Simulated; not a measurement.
LaGaO₃. A set of calculations on one system.

Space group R3c; the calculation finds a residual pressure of about −5 GPa at this fixed cell. The cell comes from a database of computed structures, not from a measurement.

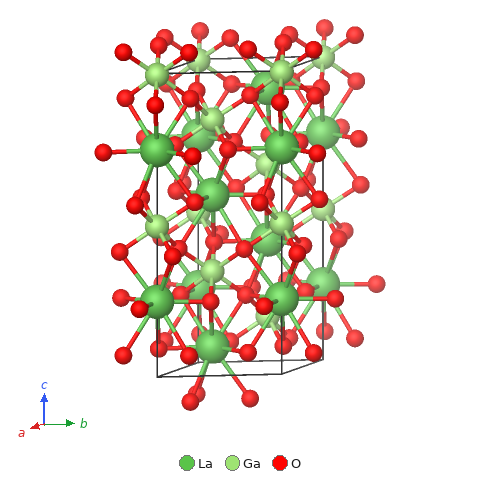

The conventional cell.

The calculation's input:

```
crystal:
  lattice:
    - [2.7976921723, 1.6152483288, 4.4881597569]
    - [-2.7976921723, 1.6152483288, 4.4881597569]
    - [0.0, -3.2304966576, 4.4881597569]
  atoms:
    - { symbol: La, position: [0.748224, 0.748224, 0.748224] }
    - { symbol: La, position: [0.248224, 0.248224, 0.248224] }
    - { symbol: Ga, position: [0.496395, 0.496395, 0.496395] }
    - { symbol: Ga, position: [0.996395, 0.996395, 0.996395] }
    - { symbol: O, position: [0.81518, 0.242604, 0.675696] }
    - { symbol: O, position: [0.675696, 0.81518, 0.242604] }
    - { symbol: O, position: [0.242604, 0.675696, 0.81518] }
    - { symbol: O, position: [0.31518, 0.175696, 0.742604] }
    - { symbol: O, position: [0.742604, 0.31518, 0.175696] }
    - { symbol: O, position: [0.175696, 0.742604, 0.31518] }
basis:
  ecutwfc: 500
  fft_grid_basis: typed
kpoints:
  mp_grid: { grid: [6, 6, 6] }
hamiltonian:
  xc: r2scan
scf:
  occupations: { method: gaussian, width: 0.05 }
output:
  forces: true
  stress: true
  eigenvalues: true
  bader: true
  write_density: true
  volumetric_format: npy
  elf: true
```

Run with:

```sh
dft run input.yaml --threads 2 --pin off --max-ram 4096MiB --backend cpu --events-out ev --progress --plain --runs-dir out
```

The picture shows the conventional cell (a = 5.60 Å, b = 5.60 Å, c = 13.46 Å, α = 90.00°, β = 90.00°, γ = 120.00°).

All numbers below come from an electronic-structure code, DFT r2SCAN, scalar-relativistic, plane waves, PAW.

Core electrons are frozen (PAW), so the maps are meaningful between the atoms, not at the nuclei.

## 1. Bonding charge

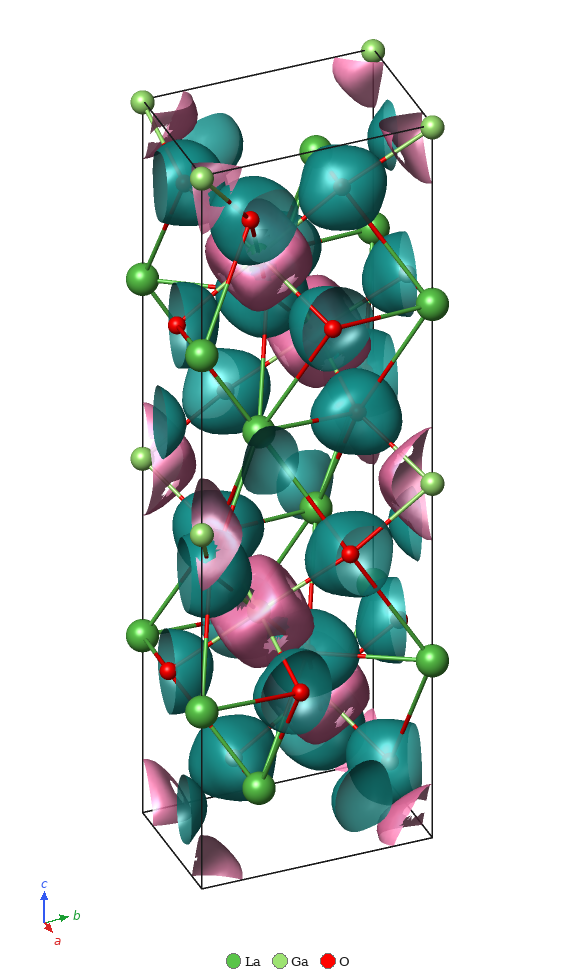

Deformation density (self-consistent density less superposed neutral spherical atoms): teal surfaces at +0.1 and pink ones at −0.1 e/Å³, in the conventional cell seen slightly off an axis (the regions close to the nuclei are left out). Cores are masked to 1.0 Å (La), 0.8 Å (Ga) and 0.6 Å (O).

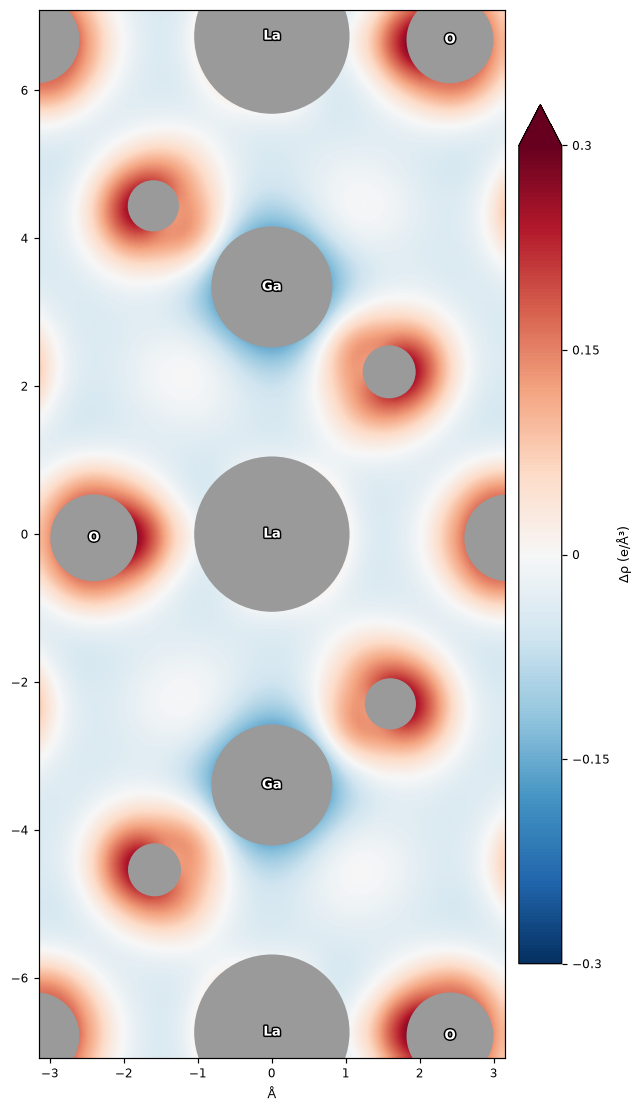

Also shown: a map on the (100) plane of the conventional cell, with grey discs over the atomic cores.

Q: Describe the bonding charge.

A: Ga–O (2.00 Å): Δρ is +0.03 e/Å³ at the midpoint (close to a masked core, so read it with care) (this contact isn't in the plane drawn). La–O (2.41 Å): Δρ is +0.03 e/Å³ at the midpoint (close to a masked core, so read it with care). Ga–La (3.34 Å): Δρ is −0.05 e/Å³ at the midpoint. Over the whole cell, outside the masked cores, the largest gain lies at the edge of the masked core of O, and the largest loss lies at the edge of the masked core of Ga. In all about 0.32 e an atom is rearranged against the free atoms. Bader charges: La +2.16, Ga +1.98 and O −1.38 e.

## 2. One group of states

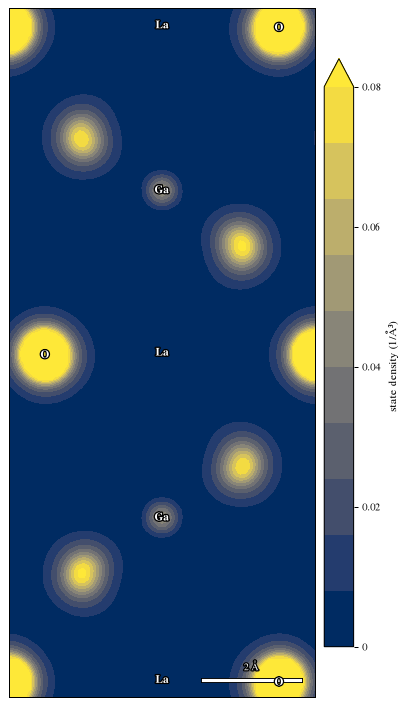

Density of the Kohn–Sham states from −0.6 to 0.0 eV about the valence-band maximum (the top of the valence band), scaled to one electron a cell: a map on the (100) plane of the conventional cell.

Q: What is the character of these states?

A: Löwdin projections on the PAW files' atomic orbitals give O 2p (95 %). In space (atomic cells sized by Bader volumes) the density divides as O about 90 %, La little and Ga little.

## 3. Taking out a sublattice

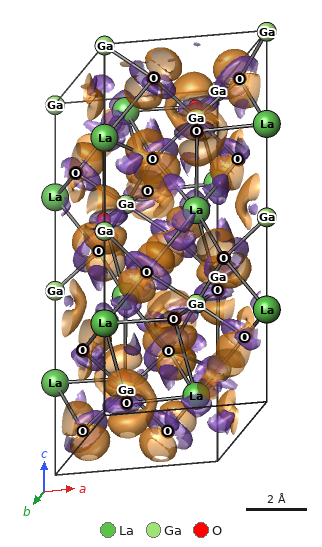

*Density of the crystal less the densities of its La sublattice and of the rest (Ga and O), each computed alone with the atoms in place (the rest with spin, the La sublattice without): orange surfaces at +0.04 and purple ones at −0.04 e/Å³, in the conventional cell seen at an oblique angle (the regions close to the nuclei are left out). Cores are masked to 1.0 Å (La), 0.8 Å (Ga) and 0.6 Å (O).*

Q: Which way does charge flow, and where does it go?

A: Over the whole cell, outside the masked cores, the largest gain lies at the edge of the masked core of O, and the largest loss lies at the edge of the masked core of O.
- About 1.1 e is rearranged for each La atom.
- By Bader's partition La carries +2.16 e, so it gives electrons to the rest.

Q: How much energy binds the La sublattice to the rest, with both frozen?

A: E(crystal) − E(La sublattice) − E(rest) is −15.0 eV for each La atom (negative: bound). The references are the frozen sublattices, not the elements, so this isn't a formation energy. A moment in a sublattice run without spin would make it less negative.

## 4. Putting it together

Charge passes from La (Pauling electronegativity 1.10, the largest loss an atom) to O (3.44, the largest gain), the direction that the scale predicts; the Bader charges fall short of whole formal charges, as they usually do.

Run times: 68 s (base cell), 22 s (state densities), 110 s (the rest) and 14 s (sublattice La), on 2 threads of Arm Neoverse V1, on a shared host.
